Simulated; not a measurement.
# CH4GeOS: one molecule under many settings

How do the results and run time of CH4GeOS respond when the settings are drawn wide?

Method: the settings change from run to run; program: unnamed code, Gaussian basis.

### 1 The relaxed structure

The geometry comes from an earlier relaxation with PBE0-D4 in a triple-zeta def2 set; it is a stationary point, not always the lowest conformer.

SMILES `C[O][Ge][SH]`, 8 atoms, charge 0, spin multiplicity 1.

Atoms are counted from 1 here; the program's logs count them from 0.

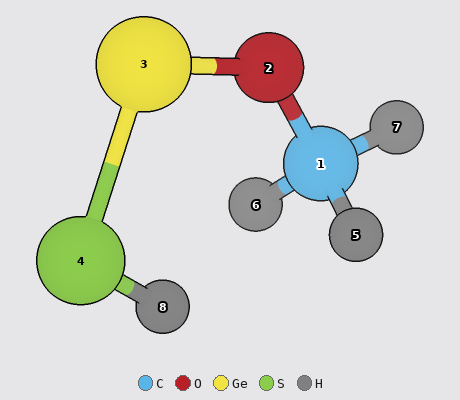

The structure; carbon blue, oxygen red, germanium yellow, sulfur green, hydrogen grey; atoms are numbered from 1 in the order of the file.

### 2 wB97X-V/x2c-TZVPPall

Options: density fitting with cc-pVTZ-jkfit, high accuracy.

in.yaml reads:

```yaml
crystal:
  periodic: [false, false, false]
  atoms:
    - {symbol: C, position_ang: [-0.220601, 0.983984, 0.061920]}
    - {symbol: O, position_ang: [-0.739067, 0.065547, 0.987148]}
    - {symbol: Ge, position_ang: [-0.528203, -1.695032, 1.136730]}
    - {symbol: S, position_ang: [0.847565, -2.197308, -0.594766]}
    - {symbol: H, position_ang: [0.874987, 1.011887, 0.087959]}
    - {symbol: H, position_ang: [-0.541110, 0.754431, -0.960992]}
    - {symbol: H, position_ang: [-0.592629, 1.978385, 0.320118]}
    - {symbol: H, position_ang: [0.991258, -0.959094, -1.093815]}
basis:
  gaussian: {orbitals: x2c-TZVPPall, fitting: {mean_field: cc-pVTZ-jkfit}}
hamiltonian: {xc: {name: wB97X-V}}
accuracy: high
```

The run is started by

```bash
$ dft run in.yaml --threads 4 --pin off --events-out ev --progress --plain --max-ram 10444MiB
```

The log of the run:

```text
Functional definition: wB97X-V
  name "wB97X-V"
  cite "Mardirossian & Head-Gordon, Phys. Chem. Chem. Phys. 16, 9904 (2014) doi:10.1039/C3CP54374A"
  cite "Becke, J. Chem. Phys. 107, 8554 (1997) doi:10.1063/1.475007"
  cite "Vydrov & Van Voorhis, J. Chem. Phys. 133, 244103 (2010) doi:10.1063/1.3521275"
  parameter omega = 0.3/bohr
  parameter cx = 0.167
  parameter cx1 = 0.603
  parameter cx2 = 1.194
  parameter css0 = 0.556
  parameter css1 = -0.257
  parameter cos0 = 1.219
  parameter cos1 = -1.850
  parameter b = 6.0
  parameter c = 0.01
  exchange = spin_sum(e_x_unif_sr(omega)*poly(b97_u_x, 1 - cx, cx1, cx2)) + cx*exact_x_sr(omega) + exact_x_lr(omega)
  correlation = spin_sum(e_c_pw_same_spin*poly(b97_u_same, css0, css1))
      + integral(e_c_pw_opposite_spin*poly(b97_u_opposite, cos0, cos1)) + vv10(b, c)
606 factors; integrals over basis functions are off by at most 1.3e0 eV
606 factors; integrals over basis functions are off by at most 3.4e-7 eV
mean field evaluation 1: about -71118.4002 eV, gradient 4.9e1 eV
mean field evaluation 2: about -71115.4749 eV, gradient 6.7e1 eV
mean field evaluation 4: about -71122.8787 eV, gradient 2.5e0 eV
mean field evaluation 8: about -71122.9035 eV, gradient 9.5e-2 eV
mean field evaluation 16: about -71122.9035 eV, gradient 2.5e-5 eV
mean field -71122.90354318 eV, -2613.7184963764 hartree, gradient 3.6e-8 eV, S^2 0.000000; 0 other end points of the search recorded, 0 dependent functions left out
reference -71122.90354302 eV, -2613.7184963705 hartree; 33, 33 occupied and 175, 175 virtual orbitals, 606 factors
Total energy: -71122.90354302 eV, -2613.7184963705 hartree
Relativity: scalar
```

Wall time 21 s (4 threads of Arm Neoverse V1, shared host); peak memory 0.75 GiB.

### 3 BLYP/def2-mTZVPP

Options: charge -1, multiplicity 2, coordinates scaled by 0.92, a point charge of -1.00 e beside it, relativity set to none.

in.yaml reads:

```yaml
crystal:
  periodic: [false, false, false]
  atoms:
    - {symbol: C, position_ang: [-0.202953, 0.905265, 0.056966]}
    - {symbol: O, position_ang: [-0.679941, 0.060303, 0.908176]}
    - {symbol: Ge, position_ang: [-0.485946, -1.559430, 1.045791]}
    - {symbol: S, position_ang: [0.779760, -2.021523, -0.547185]}
    - {symbol: H, position_ang: [0.804988, 0.930936, 0.080922]}
    - {symbol: H, position_ang: [-0.497821, 0.694076, -0.884113]}
    - {symbol: H, position_ang: [-0.545219, 1.820114, 0.294508]}
    - {symbol: H, position_ang: [0.911957, -0.882366, -1.006309]}
basis:
  gaussian: {orbitals: def2-mTZVPP, point_charges: [{charge: -1.00, position_ang: [4.284, 0.130, -0.186]}]}
total_charge: -1
magnetization: {spin_polarized: true, initial_magnetization: 1}
hamiltonian: {xc: {name: BLYP}, pseudopotentials: {relativity: none}}
output: {forces: true}
```

Same command.

The log of the run, cut to the lines that bear on the results:

```text
Functional definition: BLYP
  name "BLYP"
  cite "Becke, Phys. Rev. A 38, 3098 (1988) doi:10.1103/PhysRevA.38.3098"
  cite "Lee, Yang & Parr, Phys. Rev. B 37, 785 (1988) doi:10.1103/PhysRevB.37.785"
[...]
1158 factors; their error is unknown
[...]
mean field -70500.33513957 eV, -2590.8395295358 hartree, gradient 2.5e-5 eV, S^2 0.751757; 0 other end points of the search recorded, 0 dependent functions left out
[...]
reference -70500.33543369 eV, -2590.8395403443 hartree; 34, 33 occupied and 92, 93 virtual orbitals, 1158 factors
Total energy: -70500.33543369 eV, -2590.8395403443 hartree
Atom 0 at    -0.202953     0.905265     0.056966 Å, force     0.467130     0.821525    -0.430629 eV/Å
Atom 1 at    -0.679941     0.060303     0.908176 Å, force    -3.224105     4.032777     3.300688 eV/Å
Atom 2 at    -0.485946    -1.559430     1.045791 Å, force    -2.612669    -7.550538     5.013683 eV/Å
Atom 3 at     0.779760    -2.021523    -0.547185 Å, force     2.421335    -4.950770    -2.520397 eV/Å
Atom 4 at     0.804988     0.930936     0.080922 Å, force     4.184990     0.355884    -0.184269 eV/Å
Atom 5 at    -0.497821     0.694076    -0.884113 Å, force    -1.119307    -0.603998    -4.150688 eV/Å
Atom 6 at    -0.545219     1.820114     0.294508 Å, force    -1.303245     4.161413     0.706864 eV/Å
Atom 7 at     0.911957    -0.882366    -1.006309 Å, force     0.845225     3.487498    -1.640445 eV/Å
Dipole moment:     0.484492     0.743508    -0.403122 e Å
```

Wall time 2.1 s (4 threads of Arm Neoverse V1, shared host); peak memory 0.4 GiB.

Largest force 9.433 eV/Å, ⟨S²⟩ 0.752.

### 4 PBE0-DH/def2-mTZVP

This run has atoms shaken by 0.15 Å, density fitting with def2-universal-jkfit, finite nuclei, a point charge of 2.00 e beside it.

in.yaml reads:

```yaml
crystal:
  periodic: [false, false, false]
  atoms:
    - {symbol: C, position_ang: [-0.307130, 1.039491, -0.027084]}
    - {symbol: O, position_ang: [-0.697894, 0.106278, 1.243033]}
    - {symbol: Ge, position_ang: [-0.477907, -1.684014, 1.300432]}
    - {symbol: S, position_ang: [0.714100, -2.349340, -0.620772]}
    - {symbol: H, position_ang: [0.760528, 0.947681, 0.069705]}
    - {symbol: H, position_ang: [-0.394486, 0.966914, -0.882644]}
    - {symbol: H, position_ang: [-0.704752, 2.092132, 0.341183]}
    - {symbol: H, position_ang: [1.009276, -1.083774, -1.179689]}
basis:
  gaussian: {orbitals: def2-mTZVP, fitting: {mean_field: def2-universal-jkfit}, nuclear_model: gaussian, point_charges: [{charge: 2.00, position_ang: [4.308, -0.444, -0.314]}]}
hamiltonian: {xc: {name: PBE0-DH}}
```

The command is unchanged.

The log of the run, cut to the lines that bear on the results:

```text
Functional definition: PBE0-DH
  name "PBE0-DH"
  cite "Brémond & Adamo, J. Chem. Phys. 135, 024106 (2011) doi:10.1063/1.3604569"
  cite "Perdew, Burke & Ernzerhof, Phys. Rev. Lett. 77, 3865 (1996) doi:10.1103/PhysRevLett.77.3865"
[...]
618 factors; integrals over basis functions are off by at most 8.8e-1 eV
[...]
mean field -70480.95966174 eV, -2590.1274938585 hartree, gradient 8.1e-6 eV, S^2 0.000000; 0 other end points of the search recorded, 0 dependent functions left out
16 core orbitals not correlated: weight in the atoms' cores, before any rotation towards them, 1.000 or more for the frozen orbitals, at most 0.000 for the correlated occupied ones
reference -70480.95967910 eV, -2590.1274944966 hartree; 17, 17 occupied and 80, 80 virtual orbitals, 618 factors
second order -23.38669454 eV of doubles, -0.00000000 eV of singles
Total energy: -70483.88301592 eV, -2590.2349251432 hartree
```

Run time: 1.5 s. Hardware: 4 threads of Arm Neoverse V1, shared host; peak memory 0.4 GiB.

### 5 revPBE/cc-pVDZ

Options: atoms shaken by 0.08 Å.

in.yaml reads:

```yaml
crystal:
  periodic: [false, false, false]
  atoms:
    - {symbol: C, position_ang: [-0.273860, 1.040772, -0.060370]}
    - {symbol: O, position_ang: [-0.740995, 0.087522, 0.910108]}
    - {symbol: Ge, position_ang: [-0.400180, -1.734664, 1.096949]}
    - {symbol: S, position_ang: [0.895653, -2.092579, -0.698363]}
    - {symbol: H, position_ang: [0.889114, 0.887973, -0.006758]}
    - {symbol: H, position_ang: [-0.470175, 0.638905, -1.009717]}
    - {symbol: H, position_ang: [-0.708351, 1.985969, 0.387266]}
    - {symbol: H, position_ang: [0.911477, -1.060014, -1.065250]}
basis:
  gaussian: {orbitals: cc-pVDZ}
hamiltonian: {xc: {name: revPBE}}
```

The command is unchanged.

The log of the run:

```text
Functional definition: revPBE
  name "revPBE"
  cite "Zhang & Yang, Phys. Rev. Lett. 80, 890 (1998) doi:10.1103/PhysRevLett.80.890"
  cite "Perdew, Burke & Ernzerhof, Phys. Rev. Lett. 77, 3865 (1996) doi:10.1103/PhysRevLett.77.3865"
  parameter kappa = 1.245
  parameter beta = 0.06672455060314922
  exchange = pbe_x(kappa = kappa, mu = beta*pi^2/3)
  correlation = pbe_c(beta = beta)
1173 factors; their error is unknown
mean field evaluation 1: about -70486.2430 eV, gradient 5.7e1 eV
mean field evaluation 2: about -70385.4482 eV, gradient 1.9e2 eV
mean field evaluation 4: about -70492.6084 eV, gradient 2.1e1 eV
mean field evaluation 8: about -70493.8839 eV, gradient 1.6e-1 eV
mean field evaluation 16: about -70493.8446 eV, gradient 7.6e-5 eV
mean field -70493.84460829 eV, -2590.6010069105 hartree, gradient 8.2e-5 eV, S^2 0.000000; 0 other end points of the search recorded, 0 dependent functions left out
reference -70493.84464698 eV, -2590.6010083325 hartree; 33, 33 occupied and 60, 60 virtual orbitals, 1173 factors
Total energy: -70493.84464698 eV, -2590.6010083325 hartree
```

It took 0.85 s on 4 threads of Arm Neoverse V1, shared host; peak memory 0.4 GiB.

### 6 wB97X-V/def2-mTZVPP

This run has atoms shaken by 0.15 Å, high accuracy.

in.yaml reads:

```yaml
crystal:
  periodic: [false, false, false]
  atoms:
    - {symbol: C, position_ang: [-0.164821, 1.168360, -0.208761]}
    - {symbol: O, position_ang: [-0.819313, 0.175663, 0.757086]}
    - {symbol: Ge, position_ang: [-0.623927, -1.630341, 1.149201]}
    - {symbol: S, position_ang: [0.757976, -2.318693, -0.595596]}
    - {symbol: H, position_ang: [1.098013, 0.811243, 0.007196]}
    - {symbol: H, position_ang: [-0.550379, 0.895308, -0.708120]}
    - {symbol: H, position_ang: [-0.724591, 2.098364, 0.599001]}
    - {symbol: H, position_ang: [0.906371, -1.059834, -0.877395]}
basis:
  gaussian: {orbitals: def2-mTZVPP}
hamiltonian: {xc: {name: wB97X-V}}
accuracy: high
output: {forces: true}
```

The command is unchanged.

The log of the run, cut to the lines that bear on the results:

```text
Functional definition: wB97X-V
  name "wB97X-V"
  cite "Mardirossian & Head-Gordon, Phys. Chem. Chem. Phys. 16, 9904 (2014) doi:10.1039/C3CP54374A"
  cite "Becke, J. Chem. Phys. 107, 8554 (1997) doi:10.1063/1.475007"
  cite "Vydrov & Van Voorhis, J. Chem. Phys. 133, 244103 (2010) doi:10.1063/1.3521275"
[...]
      + integral(e_c_pw_opposite_spin*poly(b97_u_opposite, cos0, cos1)) + vv10(b, c)
2540 factors; integrals over basis functions are off by at most 1.9e-8 eV
424 factors; integrals over basis functions are off by at most 2.6e-9 eV
[...]
mean field -70487.36164837 eV, -2590.3627625277 hartree, gradient 3.1e-8 eV, S^2 0.000000; 0 other end points of the search recorded, 0 dependent functions left out
[...]
reference -70487.36164822 eV, -2590.3627625224 hartree; 33, 33 occupied and 93, 93 virtual orbitals, 2540 factors
Total energy: -70487.36164822 eV, -2590.3627625224 hartree
Atom 0 at    -0.164821     1.168360    -0.208761 Å, force    28.564495    18.239570    45.232162 eV/Å
Atom 1 at    -0.819313     0.175663     0.757086 Å, force     0.497274    -2.035265     1.018839 eV/Å
Atom 2 at    -0.623927    -1.630341     1.149201 Å, force     0.064942     1.385663    -0.938075 eV/Å
Atom 3 at     0.757976    -2.318693    -0.595596 Å, force    -0.563893    -0.896259     1.008204 eV/Å
Atom 4 at     1.098013     0.811243     0.007196 Å, force    -3.938549     2.185081    -1.570736 eV/Å
Atom 5 at    -0.550379     0.895308    -0.708120 Å, force   -27.637711   -18.230672   -40.241977 eV/Å
Atom 6 at    -0.724591     2.098364     0.599001 Å, force     2.695770    -1.888623    -3.866094 eV/Å
Atom 7 at     0.906371    -1.059834    -0.877395 Å, force     0.317672     1.240506    -0.642323 eV/Å
Dipole moment:    -0.013688     0.251743     0.090714 e Å
```

It took 30 s on 4 threads of Arm Neoverse V1, shared host; peak memory 0.81 GiB.

Largest force 56.520 eV/Å, dipole 1.29 D.

[end of part 1 of 2]
